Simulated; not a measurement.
**C_Mg in MgO (Fm-3m), charge −1**

How does the lattice of MgO (Fm-3m) respond to C_Mg at charge −1, and which states lie at the filling edge? The model is a cell of 54 host atoms with 1 Mg taken out and 1 C put in.

Calculated with an electronic-structure code; plane-wave PAW DFT, r2SCAN; relaxation and single points of a defect supercell at fixed charge in a uniform background.

**1. Set-up**

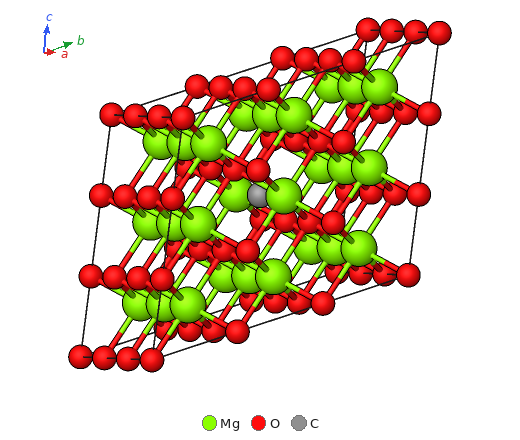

Start, viewed slightly off an axis; magnesium green, oxygen red, carbon grey. Bonds to atoms that aren't drawn are left out. Some periodic images of atoms are drawn too.

The cell holds 54 atoms: 26 Mg, 27 O and 1 C. Its edges and angles: a = 8.925 Å, b = 8.925 Å, c = 8.925 Å, α = 60.0°, β = 60.0°, γ = 60.0°. It derives from MgO (space group Fm-3m). Nearest the centre at fractional (0.667, 0.667, 0.333): C51 at 0.00 Å, O28 at 2.10 Å, O44 at 2.10 Å, O32 at 2.10 Å, O34 at 2.10 Å, O46 at 2.10 Å, O50 at 2.10 Å, Mg9 at 2.98 Å. The cell carries charge −1.

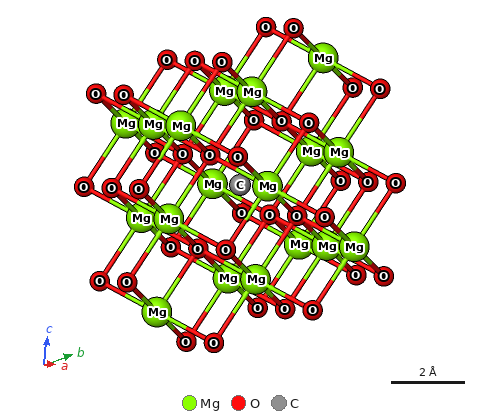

The atoms within 5 Å of the centre.

Structure file:

```xyz
54
Lattice="0.0000 6.3112 6.3112 6.3112 0.0000 6.3112 6.3112 6.3112 0.0000" Properties=species:S:1:pos:R:3 pbc="T T T"
Mg    0.0000    0.0000    0.0000
O     2.1037    2.1037    2.1037
Mg    2.1037    2.1037    0.0000
O     4.2075    4.2075    2.1037
Mg    4.2075    4.2075    0.0000
O     6.3112    6.3112    2.1037
Mg    2.1037    0.0000    2.1037
O     4.2075    2.1037    4.2075
Mg    4.2075    2.1037    2.1037
O     6.3112    4.2075    4.2075
Mg    6.3112    4.2075    2.1037
O     8.4150    6.3112    4.2075
Mg    4.2075    0.0000    4.2075
O     6.3112    2.1037    6.3112
Mg    6.3112    2.1037    4.2075
O     8.4150    4.2075    6.3112
Mg    8.4150    4.2075    4.2075
O    10.5187    6.3112    6.3112
Mg    0.0000    2.1037    2.1037
O     2.1037    4.2075    4.2075
Mg    2.1037    4.2075    2.1037
O     4.2075    6.3112    4.2075
Mg    4.2075    6.3112    2.1037
O     6.3112    8.4150    4.2075
Mg    2.1037    2.1037    4.2075
O     4.2075    4.2075    6.3112
Mg    4.2075    4.2075    4.2075
O     6.3112    6.3112    6.3112
Mg    6.3112    6.3112    4.2075
O     8.4150    8.4150    6.3112
Mg    4.2075    2.1037    6.3112
O     6.3112    4.2075    8.4150
Mg    6.3112    4.2075    6.3112
O     8.4150    6.3112    8.4150
Mg    8.4150    6.3112    6.3112
O    10.5187    8.4150    8.4150
Mg    0.0000    4.2075    4.2075
O     2.1037    6.3112    6.3112
Mg    2.1037    6.3112    4.2075
O     4.2075    8.4150    6.3112
Mg    4.2075    8.4150    4.2075
O     6.3112   10.5187    6.3112
Mg    2.1037    4.2075    6.3112
O     4.2075    6.3112    8.4150
Mg    4.2075    6.3112    6.3112
O     6.3112    8.4150    8.4150
Mg    6.3112    8.4150    6.3112
O     8.4150   10.5187    8.4150
Mg    4.2075    4.2075    8.4150
O     6.3112    6.3112   10.5187
C     6.3112    6.3112    8.4150
O     8.4150    8.4150   10.5187
Mg    8.4150    8.4150    8.4150
O    10.5187   10.5187   10.5187
```

Known beforehand: the electronic dielectric constant, 3.24, and the static one, 10.37, from a response run on this crystal (DFPT, PBEsol) at that run's own cell.

The cell's shortest repeat is 8.9 Å.

The total moment is held at 1 μB.

**2. Geometry, r2SCAN**

Random displacements of about 0.05 Å break the site symmetry at the start, so that the relaxation can reach a distorted minimum if there is one. Forces are taken at one point at (¼, ¼, ¼). The cell holds 1 electron more than the neutral one, with a uniform background that keeps it neutral on the whole. The electron count is odd, so at least one spin is unpaired; this run locks the moment at 1 μB.

qm1_M1.relax/input.yaml

```yaml
crystal:
  lattice:
    - [0.0, 2.10374764, 2.10374764]
    - [2.10374764, 0.0, 2.10374764]
    - [2.10374764, 2.10374764, 0.0]
  atoms:
    - { symbol: Mg, position: [0.0, 0.0, 0.0] }
    - { symbol: O, position: [0.5, 0.5, 0.5] }
  supercell: [3, 3, 3]
  defects: [{ substitution: { at: 50, symbol: C } }]
total_charge: -1
basis:
  ecutwfc: 500
  xc_grid: 2
hamiltonian:
  xc: r2scan
  pseudopotentials: { kind: paw, paw: { folder: soft_1 } }
kpoints:
  mp_grid: { grid: [1, 1, 1], shift: [0.25, 0.25, 0.25] }
magnetization:
  spin_polarized: true
  initial_magnetization: 1
  spin_locking: { lock_magnetization: hard }
scf:
  occupations: { method: fixed }
  max_iter: 80
output:
  forces: true
  charged_corrections: { epsilon: 3.24, static_epsilon: 10.37 }
relax:
  f_tol: 0.02
  max_steps: 80
  random_displacement: { amplitude: 0.05, seed: 2438 }
checkpoint:
  write: "../qm1_M1.relax.run"
  compress: false
  write_wavefunctions: true
  write_every: 100000
```

Started as:

```console
$ dft run input.yaml --threads 4 --pin off --max-ram 7536MiB --backend cpu --events-out ev --progress --plain --runs-dir out
```

Numbers of over 12 decimals in the logs are rounded to 6 here.

The program printed:

```text
[... repeated set-up lines and file paths are left out, and long positions are rounded to six places ...]
Warning: This run holds its total moment fixed (magnetization.spin_locking.lock_magnetization: hard) and mixes its density by anderson or broyden (scf.mixing.algorithm, typed or taken by auto). [...]
Engine: dft, aarch64-unknown-linux-gnu
Pseudopotentials: kind: paw
Pseudopotential: Mg, paw, valence charge 10, recommended cutoff 500 eV (meta_gga), soft_1/Mg.paw
Pseudopotential: O, paw, valence charge 6, recommended cutoff 500 eV (meta_gga), soft_1/O.paw
Pseudopotential: C, paw, valence charge 4, recommended cutoff 500 eV (meta_gga), soft_1/C.paw
Functional definition: r2SCAN
  parameter k0 = 0.174
  parameter k1 = 0.065
  parameter a1 = 4.9479
  exchange = r2scan_x(k0 = k0, k1 = k1, a1 = a1)
  correlation = r2scan_c
Crystal: 54 atoms, lattice volume = 502.776 Å³
Basis set: ecut = 500 eV, 12675 PW (Γ), exchange–correlation on 144×144×144 points (8 copies of the dense FFT grid, shifted against one another)
Bands: 268, of which v1, the nominal top of the filled ones, is band 214 counted from 1 (213 counted from 0)
Symmetry: 1 space group operations
k-points: 1
Non-local potential: Mg, projectors of the file, l = 0: 3, l = 1: 2, l = 2: 1
Non-local potential: O, projectors of the file, l = 0: 2, l = 1: 2, l = 2: 1
Non-local potential: C, projectors of the file, l = 0: 2, l = 1: 2, l = 2: 1
PAW form: soft (Blöchl's): semilocal exchange-correlation on the pseudo side does not see the compensation charge
PAW frozen core: Mg, regenerated for the run's functional (the file was generated under x = pbe(κ = 0.804, μ = 0.219515), c = pbe(β = 0.066725))
PAW frozen core: O, regenerated for the run's functional (the file was generated under x = pbe(κ = 0.804, μ = 0.219515), c = pbe(β = 0.066725))
PAW frozen core: C, regenerated for the run's functional (the file was generated under x = pbe(κ = 0.804, μ = 0.219515), c = pbe(β = 0.066725))
PAW one-centre angular grid: Mg, 302 points (default); XC on 224 Gauss nodes
PAW one-centre angular grid: O, 302 points (default); XC on 160 Gauss nodes
PAW one-centre angular grid: C, 302 points (default); XC on 219 of its mesh's 2255 points in the sphere
Initial density: superposition of atomic densities (chi_scale 0.1, normalization cell, long waves kept (reshape's long-wave potential 0.29 eV rms))
Starting moments: Σ|m| = 1 μB on 54 of 54 sites
Initial wavefunctions: pseudopotential atomic-orbital guess
Functional: x = r2scan, c = r2scan; τ floored in thin density (d = 2e-4 eV/Å³)
SCF iter   1: F=—  HF=-65745.360185 eV  |F-HF|=—  |Δ(HF+E_count)|=         —  Δρ=4.04e-2 (↑3.67e-2 ↓4.04e-2)  dr2=2.52e1  dr2_τ=5.58e-1  dr2_m=2.16e-2  M=1.000 μB ∫|m|=1.001 μB  β_m=1.20  ethr=3.10e-3  ⟨swp⟩=4.0  Hψ=1545  notcnv=0  defer=100
preconditioner: auto → Resta (q_TF=auto, 2.655 Å⁻¹)  ε∞=3.1  [insulator: Δε(μ)=1.655 eV  Ē_g=16.895 eV  n_scr=168 (ndim 8)  ℏωp=24.5 eV  f_vac=0.000  ε∞_Penn≈3.1]
spin=Collinear: Resta preconditioning applied to the charge; magnetization (m = ρ↑ − ρ↓) channel mixes plain (no charge-response kernel on spin).
SCF iter   2: F=—  HF=-65749.433908 eV  |F-HF|=—  |Δ(HF+E_count)|=    4.07e0  Δρ=2.65e-2 (↑2.65e-2 ↓2.62e-2)  dr2=1.04e1  dr2_τ=8.54e-2  dr2_m=4.34e-3  M=1.000 μB ∫|m|=1.038 μB  β_m=1.20  ethr=3.10e-3  ⟨swp⟩=3.0  Hψ=749  notcnv=0  defer=103  κ⁻¹=1.0e0(r=1)
SCF iter   3: F=—  HF=-65753.251376 eV  |F-HF|=—  |Δ(HF+E_count)|=    3.82e0  Δρ=2.10e-2 (↑2.10e-2 ↓1.17e-2)  dr2=4.56e0  dr2_τ=8.63e-2  dr2_m=2.91e-1  M=1.000 μB ∫|m|=1.097 μB  β_m=1.20  ethr=2.44e-3  ⟨swp⟩=4.0  Hψ=1014  notcnv=0  defer=103  κ⁻¹=4.5e-2(r=2)
SCF iter   4: F=—  HF=-65753.268963 eV  |F-HF|=—  |Δ(HF+E_count)|=   1.76e-2  Δρ=1.62e-2 (↑1.62e-2 ↓1.13e-2)  dr2=2.81e0  dr2_τ=4.03e-2  dr2_m=9.25e-2  M=1.000 μB ∫|m|=1.100 μB  β_m=1.20  ethr=1.07e-3  ⟨swp⟩=2.5  Hψ=745  notcnv=0  defer=105  κ⁻¹=6.6e-3(r=3)
SCF iter   5: F=—  HF=-65753.902450 eV  |F-HF|=—  |Δ(HF+E_count)|=   6.33e-1  Δρ=6.68e-3 (↑5.84e-3 ↓6.68e-3)  dr2=2.74e-1  dr2_τ=1.10e-2  dr2_m=9.39e-2  M=1.000 μB ∫|m|=1.180 μB  β_m=1.20  ethr=6.58e-4  ⟨swp⟩=3.0  Hψ=910  notcnv=0  defer=103  κ⁻¹=1.9e-3(r=4)
SCF iter   6: F=—  HF=-65754.337420 eV  |F-HF|=—  |Δ(HF+E_count)|=   4.35e-1  Δρ=2.32e-3 (↑2.13e-3 ↓2.32e-3)  dr2=6.16e-2  dr2_τ=1.40e-3  dr2_m=2.29e-3  M=1.000 μB ∫|m|=1.107 μB  β_m=1.20  ethr=6.42e-5  ⟨swp⟩=3.0  Hψ=864  notcnv=0  defer=105  κ⁻¹=1.7e-3(r=5)
SCF iter   7: F=—  HF=-65754.360079 eV  |F-HF|=—  |Δ(HF+E_count)|=   2.27e-2  Δρ=1.36e-3 (↑1.35e-3 ↓1.36e-3)  dr2=1.76e-2  dr2_τ=3.01e-4  dr2_m=1.72e-4  M=1.000 μB ∫|m|=1.097 μB  β_m=1.20  ethr=1.44e-5  ⟨swp⟩=3.0  Hψ=606  notcnv=0  defer=105  κ⁻¹=2.6e-4(r=6)
SCF iter   8: F=—  HF=-65754.366768 eV  |F-HF|=—  |Δ(HF+E_count)|=   6.69e-3  Δρ=5.45e-4 (↑5.45e-4 ↓4.50e-4)  dr2=3.60e-3  dr2_τ=6.83e-5  dr2_m=2.32e-4  M=1.000 μB ∫|m|=1.094 μB  β_m=1.20  ethr=4.11e-6  ⟨swp⟩=3.0  Hψ=869  notcnv=0  defer=105  κ⁻¹=7.1e-5(r=7)
SCF iter   9: F=—  HF=-65754.368973 eV  |F-HF|=—  |Δ(HF+E_count)|=   2.21e-3  Δρ=2.61e-4 (↑2.61e-4 ↓1.98e-4)  dr2=7.12e-4  dr2_τ=1.17e-5  dr2_m=4.62e-5  M=1.000 μB ∫|m|=1.094 μB  β_m=1.20  ethr=8.43e-7  ⟨swp⟩=2.0  Hψ=705  notcnv=0  defer=105  κ⁻¹=1.2e-5(r=8)
SCF iter  10: F=—  HF=-65754.369400 eV  |F-HF|=—  |Δ(HF+E_count)|=   4.26e-4  Δρ=1.74e-4 (↑1.74e-4 ↓1.40e-4)  dr2=2.11e-4  dr2_τ=3.54e-6  dr2_m=4.14e-6  M=1.000 μB ∫|m|=1.096 μB  β_m=1.20  ethr=1.67e-7  ⟨swp⟩=2.0  Hψ=608  notcnv=0  defer=105  κ⁻¹=2.1e-6(r=8)
SCF iter  11: F=—  HF=-65754.369572 eV  |F-HF|=—  |Δ(HF+E_count)|=   1.72e-4  Δρ=1.11e-4 (↑1.11e-4 ↓8.14e-5)  dr2=8.58e-5  dr2_τ=5.20e-7  dr2_m=1.67e-6  M=1.000 μB ∫|m|=1.096 μB  β_m=1.20  ethr=4.95e-8  ⟨swp⟩=2.5  Hψ=866  notcnv=0  defer=105  κ⁻¹=3.1e-6(r=8)
SCF iter  12: F=—  HF=-65754.369578 eV  |F-HF|=—  |Δ(HF+E_count)|=   6.56e-6  Δρ=7.86e-5 (↑7.86e-5 ↓6.30e-5)  dr2=4.51e-5  dr2_τ=3.15e-7  dr2_m=5.21e-7  M=1.000 μB ∫|m|=1.096 μB  β_m=1.20  ethr=2.01e-8  ⟨swp⟩=3.0  Hψ=831  notcnv=0  defer=105  κ⁻¹=1.2e-6(r=8)
SCF iter  13: F=-65754.369590 eV  HF=-65754.369589 eV  |F-HF|=1.23e-6  |Δ(HF+E_count)|=   1.01e-5  Δρ=2.82e-5 (↑2.82e-5 ↓2.80e-5)  dr2=8.14e-6  dr2_τ=8.62e-8  dr2_m=9.68e-8  M=1.000 μB ∫|m|=1.096 μB  ethr=2.34e-9  ⟨swp⟩=2.0  Hψ=1626  notcnv=0
SCF 1 converged in 13 iterations: F = -65754.369590 eV  dr2 = 8.14e-6
  greatest PAW one-centre occupation: 1.000 electrons in one spin orbital (limit 2), on the Mg atom at site 4 (counted from 0), in its partial waves of l = 0
[...]
relax step  24: F+E_penalty+E_count = -65757.79733277 eV  Δ(F+E_penalty+E_count) = -2.641e-3 eV  max|allowed force component| = 4.633e-2 eV/Å  Δτ_max = 0.0492 Å  (8 SCF iters, dr2 threshold 1.09e-5 eV, accepted)
relax step  25: F+E_penalty+E_count = -65757.79782500 eV  Δ(F+E_penalty+E_count) = -4.922e-4 eV  max|allowed force component| = 2.799e-2 eV/Å  Δτ_max = 0.0111 Å  (10 SCF iters, accepted)
relax step  26: F+E_penalty+E_count = -65757.79794385 eV  Δ(F+E_penalty+E_count) = -1.189e-4 eV  max|allowed force component| = 3.582e-2 eV/Å  Δτ_max = 0.0041 Å  (7 SCF iters, accepted)
relax step  27: F+E_penalty+E_count = -65757.79797627 eV  Δ(F+E_penalty+E_count) = -3.242e-5 eV  max|allowed force component| = 1.119e-2 eV/Å  Δτ_max = 0.0033 Å  (5 SCF iters, dr2 threshold 4.68e-7 eV, accepted)
iter 1 solved again at ethr=4.82e-11 eV; its pass at ethr=3.10e-3 eV (dr2=2.06e-7 eV) is discarded
SCF iter   1: F=—  HF=-65757.797976 eV  |F-HF|=—  |Δ(HF+E_count)|=         —  Δρ=4.21e-6 (↑4.21e-6 ↓4.07e-6)  dr2=2.05e-7  dr2_τ=2.05e-9  dr2_m=1.15e-9  M=1.000 μB ∫|m|=1.111 μB  β_m=1.20  ethr=4.82e-11  ⟨swp⟩=1.0  Hψ=1302  notcnv=0  defer=97
SCF iter   2: F=—  HF=-65757.797976 eV  |F-HF|=—  |Δ(HF+E_count)|=   3.08e-8  Δρ=3.02e-6 (↑3.02e-6 ↓3.00e-6)  dr2=1.09e-7  dr2_τ=9.91e-10  dr2_m=8.77e-11  M=1.000 μB ∫|m|=1.111 μB  β_m=1.20  ethr=4.81e-11  ⟨swp⟩=2.0  Hψ=604  notcnv=0  defer=97  κ⁻¹=1.0e0(r=1)
SCF iter   3: F=-65757.797976 eV  HF=-65757.797976 eV  |F-HF|=4.09e-9  |Δ(HF+E_count)|=   4.35e-8  Δρ=9.46e-7 (↑9.24e-7 ↓9.46e-7)  dr2=1.34e-8  dr2_τ=1.66e-10  dr2_m=1.81e-10  M=1.000 μB ∫|m|=1.111 μB  ethr=2.34e-11  ⟨swp⟩=4.0  Hψ=1582  notcnv=0
SCF 28 converged in 3 iterations: F = -65757.797976 eV  dr2 = 1.34e-8
relax step  28: F+E_penalty+E_count = -65757.79797631 eV  Δ(F+E_penalty+E_count) = -3.995e-8 eV  max|allowed force component| = 1.087e-2 eV/Å  Δτ_max = 0.0000 Å  (3 SCF iters, accepted)
NSCF: frozen V_eff on 1 k-points
the band table was solved once a step of the walk had ended and its energy, with any forces and stress, was formed, with the checks that follow a solve (2238 applications of the Hamiltonian). They found nothing against the state; [...]
iter 1 solved again at ethr=3.14e-12 eV; its pass at ethr=3.10e-3 eV (dr2=1.34e-8 eV) is discarded
SCF iter   1: F=—  HF=-65757.797976 eV  |F-HF|=—  |Δ(HF+E_count)|=         —  Δρ=9.46e-7 (↑9.24e-7 ↓9.46e-7)  dr2=1.34e-8  dr2_τ=1.66e-10  dr2_m=1.81e-10  M=1.000 μB ∫|m|=1.111 μB  β_m=1.20  ethr=3.14e-12  ⟨swp⟩=2.0  Hψ=1796  notcnv=0
SCF iter   2: F=-65757.797976 eV  HF=-65757.797976 eV  |F-HF|=2.42e-9  |Δ(HF+E_count)|=   2.95e-9  Δρ=7.05e-7 (↑6.70e-7 ↓7.05e-7)  dr2=7.66e-9  dr2_τ=5.81e-11  dr2_m=1.97e-11  M=1.000 μB ∫|m|=1.111 μB  ethr=3.14e-12  ⟨swp⟩=2.5  Hψ=969  notcnv=0
SCF 29 converged in 2 iterations: F = -65757.797976 eV  dr2 = 7.66e-9
NSCF: frozen V_eff on 1 k-points
the band table was solved once a step of the walk had ended and its energy, with any forces and stress, was formed, with the checks that follow a solve (1576 applications of the Hamiltonian). They found nothing against the state; [...]
SCF converged after 2 iterations
Stability not checked: this state was not tested for a lower state beside it, because the mixer in use, unlike msr1, does not test its closes by its own steps (another_mixer; see scf.mixing.algorithm and scf.lower_state_search)
Magnetization: 1.0000 μB (214.0000 up, 213.0000 down)
Absolute magnetization: 1.1099 μB (∫|ρ↑−ρ↓|, with the PAW one-centre terms)
Spin contamination: 0.0062 ħ² per cell (⟨S²⟩ above its minimum at these occupations)
Per-site moments (μB) at R_I (Å): [(3.112864761885749e-5, 0.816407), (0.000150752, 0.853099), (-4.547959999781529e-6, 0.863650), [... 51 left out ...]
Free energy (F): -65757.797976 eV
Harris-Foulkes:  -65757.797976 eV  (|F-HF|=2.42e-9)
Internal energy: -65757.797976 eV  (E = F + TS)
E sigma→0 (E₀):  -65757.797976 eV
Fermi energy:    10.484518 (↑ 10.484518, ↓ 8.575467) eV
--- Per-component energies (eV) ---
  E_band       = -8195.011505
  E_kinetic    = 6632.436116
  E_local      = -45183.935113  (includes V_loc(G=0)·N_el)
  E_nonlocal   = 6495.512675
  E_hartree    = 15110.328954
  E_xc         = -2692.618806
  E_vxc        = -3875.358389  (∫ρ·V_xc dr)
  E_paw        = -12465.531039  (= ΣΔE_a)
  E_vpaw       = -2731.089913  (= ΣTr[D̂ρ^β])
  E_aug_tail   = 0.006987  (compensation charges beyond the density's cutoff)
  E_vtau       = 246.757252  (kinetic-family band-sum trace: ∫τ·v_τ [+ j·A + Jᵃ·Aᵃ] dr)
  E_ewald      = -33652.429156
  E_core_change = -1.568594  (= ΣΔE_core)
  E_smearing   = -0.000000  (= −TS)
  E_closure    = -0.000000  (closes the sum)
  E_deformation_potential = -18.098575  (in the stress; not in F)
  Σ components = -65757.797976   (vs F -65757.797976, Δ=0.00e0)
--- Forces (eV/Å), atoms counted from 1 ---
  atom   1  Mg    -0.00026479    -0.00118010     0.00072126
  atom   2  O     -0.00155755     0.00017742    -0.00070331
  [... 25 atoms left out ...]
  atom  28  O     -0.00133560    -0.00067033    -0.00275229
  [... 3 atoms left out ...]
  atom  32  O     -0.00047963    -0.00556726     0.00072260
  [... 1 atom left out ...]
  atom  34  O      0.00246566    -0.00051646     0.00019843
  atom  35  Mg     0.00005327     0.00297615     0.00071884
  [... 8 atoms left out ...]
  atom  44  O      0.00101668    -0.00081934    -0.00096579
  [... 1 atom left out ...]
  atom  46  O     -0.00211507    -0.00061423    -0.00000392
  atom  47  Mg     0.00174089     0.00226080     0.00117400
  [... 2 atoms left out ...]
  atom  50  O     -0.00047675    -0.00089542     0.00151306
  atom  51  C     -0.01086022     0.00769699    -0.00077344
  [... 1 atom left out ...]
  atom  53  Mg    -0.00105562    -0.00006933    -0.00109558
  [... 1 atom left out ...]
  max |Σ_I F_I| component: 2.36e-2 eV/Å
--- Charged-cell corrections in eV (Makov–Payne, q = -1.000 e, ε = 10.370) ---
  F (periodic)     = -65757.797976  (uncorrected; the corrections below are reported, never added to it)
  E_corr1          = +0.252188  (monopole, q²α_M/2εL)
  F Makov-Payne    = -65757.545788  (F + E_corr1; no measured alignment; for a localised charge, not one spread in a band: unchecked)
  no potential alignment in this run, which stands beside a crystal: run the host's input off dft write-host-input, and read the two finished runs by dft place-levels (neither reads a slab, a wire or a sheet, whose cell leaves a vacuum)
--- Band table (eV) ---
  k-point 0 ↑: bands = ["-67.8209", "-67.8192", "-67.7206", "-67.6533", [... 260 left out ...] "21.1506", "21.2134", "21.2537", "21.3573"]
  k-point 0 ↓: bands = ["-67.8211", "-67.8195", "-67.7195", "-67.6476", [... 260 left out ...] "21.1733", "21.2361", "21.2647", "21.3769"]
--- Relaxed structure (28 steps of the walk, 28 accepted, 0 SCFs on fresh bases) ---
  F+E_penalty+E_count = -65757.79797631 eV   max|allowed force component| = 1.087e-2 eV/Å
  atoms:
    - { symbol: Mg, position: [0.002633, -0.002153, 0.001008] }
    - { symbol: O, position: [0.173920, 0.158661, 0.168855] }
    [... 25 atoms left out ...]
    - { symbol: O, position: [0.487190, 0.489988, 0.509517] }
    [... 3 atoms left out ...]
    - { symbol: O, position: [0.474820, 0.859689, 0.177304] }
    [... 1 atom left out ...]
    - { symbol: O, position: [0.484996, 0.847624, 0.517722] }
    - { symbol: Mg, position: [0.340934, 0.666616, 0.660902] }
    [... 8 atoms left out ...]
    - { symbol: O, position: [0.864133, 0.468322, 0.151592] }
    [... 1 atom left out ...]
    - { symbol: O, position: [0.842312, 0.490247, 0.509022] }
    - { symbol: Mg, position: [0.667545, 0.344363, 0.655308] }
    [... 2 atoms left out ...]
    - { symbol: O, position: [0.841949, 0.845017, 0.154698] }
    - { symbol: C, position: [0.604561, 0.729579, 0.244447] }
    [... 1 atom left out ...]
    - { symbol: Mg, position: [0.666700, 0.665754, 0.657655] }
    [... 1 atom left out ...]
```

The job ended after 11 min (4 threads of Arm Neoverse V1, shared host; peak memory 2.4 GiB).

(Continued in part 2 of 2.)

[Logs are printed without paths, hosts, clocks, repeated set-up lines and the standing remarks that a program may print on its own settings, such as how far it seeks lower states.]

[Hosts, paths, dates, database ids (printed as entryN), source tags and the programs' standing remarks are cut or masked in the printed files.]

[A defect's name tells the site on which it was built; relaxed atoms can leave that site.]

[For some hosts the program warned that the k-mesh of the response run may be too coarse for force constants and the static dielectric constant; such warnings are not shown here.]
